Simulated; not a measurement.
# Te_S in SrAl2S4 (Cccm), charge 0, part 2 of 2

Aim: the structure, spin and electronic states of Te_S in SrAl2S4 (Cccm) with charge 0. The model is a cell of 56 host atoms with 1 S taken out and 1 Te put in.

Plane-wave PAW DFT, PBEsol; relaxation and single points of a defect supercell.

So far: The starting structure; Relaxation, PBEsol.

## 3. Levels and charges at this geometry

Level of this step: plane-wave PAW DFT, PBEsol; single point of a neutral defect supercell on the structure relaxed with PBEsol.

Defect states can disperse in a cell of this size, so the energy is taken again at a 2×2×2 shifted mesh, on the relaxed structure. This run also reports how far each state near the gap is spread.

The sampling is now a 2×2×2 shifted mesh.

Input file q0.point/input.yaml:

```yaml
crystal:
  checkpoint: "../q0.relax.run"
  host: checkpoint
basis:
  ecutwfc: 420
  xc_grid: 2
hamiltonian:
  xc: pbesol
kpoints:
  mp_grid: { grid: [2, 2, 2], shift: [0.5, 0.5, 0.5] }
scf:
  occupations: { method: fermi_dirac, width: 0.01 }
  max_iter: 60
output:
  forces: true
  eigenvalues: true
  charged_corrections:
    epsilon: [5.15, 4.65, 4.64]
    static_epsilon: [9.32, 8.46, 7.92]
    defect_position: [0.417431, 0.417431, 0.832569]
  eigenstates: { localisation: true }
  populations: true
  band_densities: [{ bands: [v1, v1] }, { bands: [c1, c1] }]
  write_density: true
  write_potential: true
  volumetric_format: npy
checkpoint:
  read: "../q0.relax.run"
  write: "../q0.point.run"
  compress: false
  write_wavefunctions: false
  write_every: 100000
```

Launch:

```console
dft run input.yaml --threads 4 --pin off --max-ram 7536MiB --backend cpu --events-out ev --progress --plain --runs-dir out
```

Numbers of over 12 decimals in the logs are rounded to 6 here.

The program printed:

```text
[...]
crystal.checkpoint: the structure is that of <dir>, a `relax` run, at its step 6: its result, under pbesol at a charge of 0 e; 56 atoms read, 0 with a starting moment; crystal.structure_sha256 for this input is
[...]
Crystal: 56 atoms, lattice volume = 1277.713 Å³
Basis set: ecut = 420 eV, 24919 PW (Γ), exchange–correlation on 200×162×160 points (8 copies of the dense FFT grid, shifted against one another)
Bands: 221, of which v1, the nominal top of the filled ones, is band 165 counted from 1 (164 counted from 0)
Symmetry: 1 space group operations
[...]
k-points: 4 of 8 (time reversal used)
[...]
iter 1 solved again at ethr=7.28e-7 eV; its pass at ethr=3.10e-3 eV (dr2=2.40e-3 eV) is discarded
[...]
SCF iter   6: F=-70744.828430 eV  HF=-70744.828430 eV  |F-HF|=3.13e-8  |Δ(HF+E_count)|=   2.83e-7  Δρ=7.08e-7  dr2=1.46e-8  ethr=3.03e-11  ⟨swp⟩=15.5  Hψ=7558  notcnv=0
SCF 1 converged in 6 iterations: F = -70744.828430 eV  dr2 = 1.46e-8
[...]
SCF converged after 6 iterations
Free energy (F): -70744.828430 eV
[...]
Internal energy: -70744.828430 eV  (E = F + TS)
E sigma→0 (E₀):  -70744.828430 eV
Fermi energy:    6.677920 eV
[...]
--- Forces (eV/Å), atoms counted from 1 ---
  atom   1  Sr     0.00074538    -0.00559350    -0.00765426
  atom   2  Sr     0.00170416    -0.00722571    -0.00667888
  [... 3 atoms left out ...]
  atom   6  Sr    -0.00410296     0.01456484     0.01187168
  [... 1 atom left out ...]
  atom   8  Sr     0.00264988    -0.00383895     0.00725762
  [... 3 atoms left out ...]
  atom  12  Al     0.00573169    -0.00211222    -0.01092539
  [... 1 atom left out ...]
  atom  14  Al    -0.01088217    -0.00001698     0.00852683
  [... 3 atoms left out ...]
  atom  18  Al     0.00731259    -0.00921621     0.00842107
  [... 2 atoms left out ...]
  atom  21  Al    -0.01249707     0.00922449    -0.00775076
  [... 26 atoms left out ...]
  atom  48  S      0.04030880     0.00903597     0.02343222
  atom  49  S      0.03591309    -0.00660087     0.00141373
  [... 2 atoms left out ...]
  atom  52  S      0.01481833    -0.00654710    -0.00856509
  [... 1 atom left out ...]
  atom  54  Te    -0.03264979    -0.00968409    -0.01886313
  [... 2 atoms left out ...]
  max |Σ_I F_I| component: 1.09e-5 eV/Å
--- Band table (eV) ---
[...]
[... further k-points left out ...]
--- Löwdin populations: 56 sites ---
  site symbol       q [e]
     0     Sr      8.3236
     1     Sr      8.3217
  [... 3 atoms left out ...]
     5     Sr      8.3314
  [... 1 atom left out ...]
     7     Sr      8.3315
  [... 3 atoms left out ...]
    11     Al      2.5457
  [... 1 atom left out ...]
    13     Al      2.5451
  [... 3 atoms left out ...]
    17     Al      2.4626
  [... 2 atoms left out ...]
    20     Al      2.4630
  [... 26 atoms left out ...]
    47      S      6.5459
    48      S      6.5697
  [... 2 atoms left out ...]
    51      S      6.5694
  [... 1 atom left out ...]
    53     Te     16.3428
  [... 2 atoms left out ...]
  spilling = 0.012090 (of n_electrons = 330.000000)
--- Band densities, each state counted as filled ---
  window                                       electrons  max residual (eV)  cut levels
  bands: [v1, v1]                               2.000000             2.3e-9           0
  bands: [c1, c1]                               2.000000             3.2e-4           0
```

It took 89 s on 4 threads of Arm Neoverse V1, shared host; peak memory 5 GiB.

The column dr2 measures how far the density is from self-consistency, as an energy; F and HF (Harris–Foulkes) agree once it is small.

Under PBEsol at a 2×2×2 shifted mesh the largest force component on this structure is 0.04 eV/Å.

States next to the filling edge at the first k-point, on the run's own zero (eigenstates.tsv). The participation number counts the atoms that a state is spread over, of 56; bands count from 0.

| spin | band | energy (eV) | occupation | participation | largest share on | share |
| --- | --- | --- | --- | --- | --- | --- |
| both | 159 | 4.379 | 2.00 | 27.9 | S45 | 0.09 |
| both | 160 | 4.425 | 2.00 | 27.1 | S44 | 0.06 |
| both | 161 | 4.463 | 2.00 | 23.4 | S33 | 0.06 |
| both | 162 | 4.598 | 2.00 | 10.4 | Te54 | 0.26 |
| both | 163 | 4.726 | 2.00 | 12.1 | Te54 | 0.21 |
| both | 164 | 4.802 | 2.00 | 4.7 | Te54 | 0.45 |
| both | 165 | 8.535 | 0.00 | 42.1 | Sr6 | 0.05 |
| both | 166 | 8.633 | 0.00 | 43.9 | Al14 | 0.05 |
| both | 167 | 8.675 | 0.00 | 47.6 | Al21 | 0.05 |
| both | 168 | 8.707 | 0.00 | 50.0 | Al14 | 0.04 |
| both | 169 | 8.760 | 0.00 | 50.7 | Al20 | 0.03 |

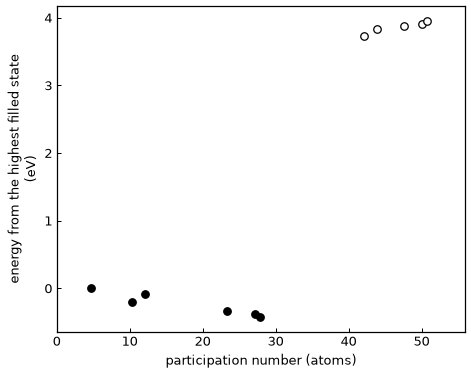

States next to the filling edge at the first k-point: energy against spread. Filled marks are occupied, open marks empty.

Under PBEsol at the first k-point of a 2×2×2 shifted mesh, the highest filled state is spread over 5 of 56 atoms, and the lowest empty one, 3.73 eV above it, is spread over 42 of 56 atoms.

Löwdin populations of the atoms near the centre, and their excess over far atoms of the same element, which can also hold differences between inequivalent host sites (the log counts sites from 0):

| atom | distance from the centre (Å) | electrons | excess |
| --- | --- | --- | --- |
| Te54 | 0.21 | 16.343 | - |
| Al12 | 2.40 | 2.546 | 0.090 |
| Al14 | 2.41 | 2.545 | 0.089 |
| Sr6 | 3.26 | 8.331 | 0.008 |
| Sr8 | 3.27 | 8.332 | 0.008 |
| S49 | 3.49 | 6.570 | 0.000 |
| S52 | 3.49 | 6.569 | 0.000 |
| S48 | 3.50 | 6.546 | -0.023 |

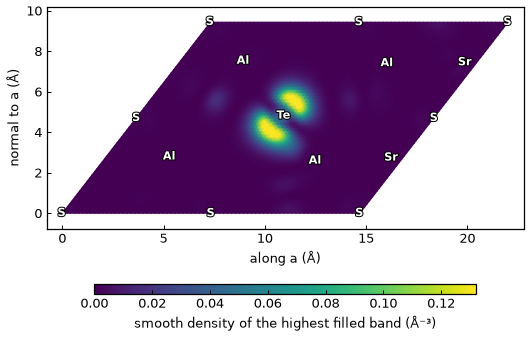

Smooth density of the highest filled band in the ac plane at fractional y = 0.417, through the centre, with atoms of Sr and Al and S and Te within 0.45 Å of it.

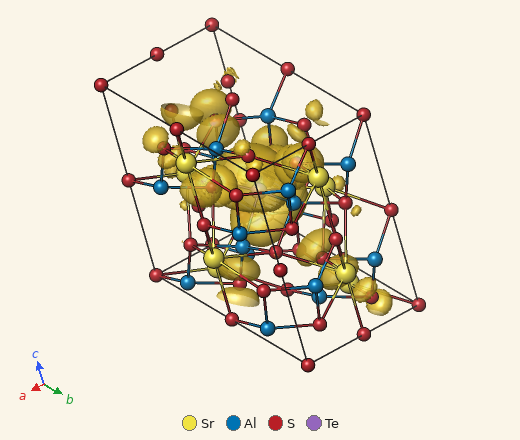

Surface of smooth density of the highest filled band = 0.0058 Å⁻³, which holds about 70 % of the integral of its size. Bonds to atoms that aren't drawn are left out.

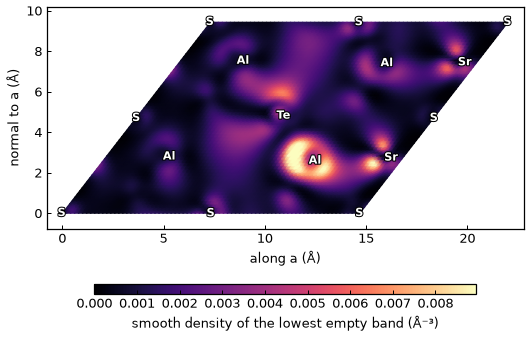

Smooth density of the lowest empty band in the ac plane at fractional y = 0.417, through the centre, with atoms of Sr and Al and S and Te within 0.45 Å of it.

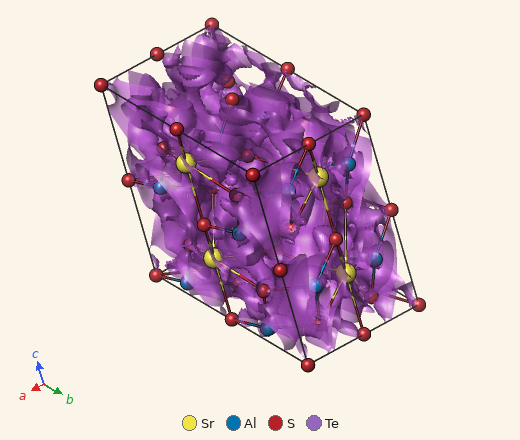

Surface of smooth density of the lowest empty band = 0.0014 Å⁻³, which holds about 70 % of the integral of its size. Bonds to atoms that aren't drawn are left out.

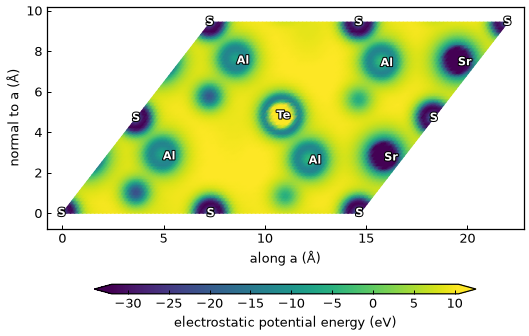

Electrostatic potential energy in the ac plane at fractional y = 0.417, through the centre, with atoms of Sr and Al and S and Te within 0.45 Å of it. With pseudopotentials it is smooth inside the atoms' cores, unlike the true potential.

From the caveats of place-levels on the PBEsol run of this state at a 2×2×2 shifted mesh, each cut to its opening words:

- charge 0: its displacements don't fall off away from the defect: farther atoms stand 0.034 Å off the host's places

## 4. Results

| Property | Result |
| --- | --- |
| charge | 0 |
| total moment | none, the run has no spin polarisation |
| energy gained in the first finished relaxation of this state as set up | 2.02 eV, from the randomly displaced start |
| largest displacement from the ideal sites | 0.21 Å |
| neighbours of Te54 | Al 2.57, Al 2.57, Sr 3.21, Sr 3.21, S 3.38, S 3.40 Å |
| move of Te54 off its site | 0.21 Å |
| highest filled state at the first k-point | spread over 5 of 56 atoms |
| lowest empty state at the first k-point | 3.73 eV above it, spread over 42 of 56 atoms |

At charge 0 the cell relaxes by 2.02 eV from its start (a figure that depends in part on that start) in its first finished relaxation; after the last one (PBEsol) atoms stand up to 0.21 Å from the ideal sites; at the first k-point the highest filled state is spread over 5 of 56 atoms and the lowest empty one lies 3.73 eV above it. place-levels (PBEsol) holds charge 0 at 0 μB, and puts (+1/0) at -0.01 eV (with band filling) and (0/−1) at 3.84 eV (with band filling) above the valence top, with a gap of 3.80 eV. The energy fell by 2.020 eV from the randomly displaced start; against the sites as typed, Te54 ends farthest off, by 0.21 Å, once the mean shift is taken out. Limits: PBEsol makes the gap too small and tends to spread out bound carriers; spin–orbit coupling, which can matter with heavy atoms, is left out.

[Logs are printed without paths, hosts, clocks, repeated set-up lines and the standing remarks that a program may print on its own settings, such as how far it seeks lower states.]

[Hosts, paths, dates, database ids (printed as entryN), source tags and the programs' standing remarks are cut or masked in the printed files.]

[A defect's name tells the site on which it was built; relaxed atoms can leave that site.]

[For some hosts the program warned that the k-mesh of the response run may be too coarse for force constants and the static dielectric constant; such warnings are not shown here.]
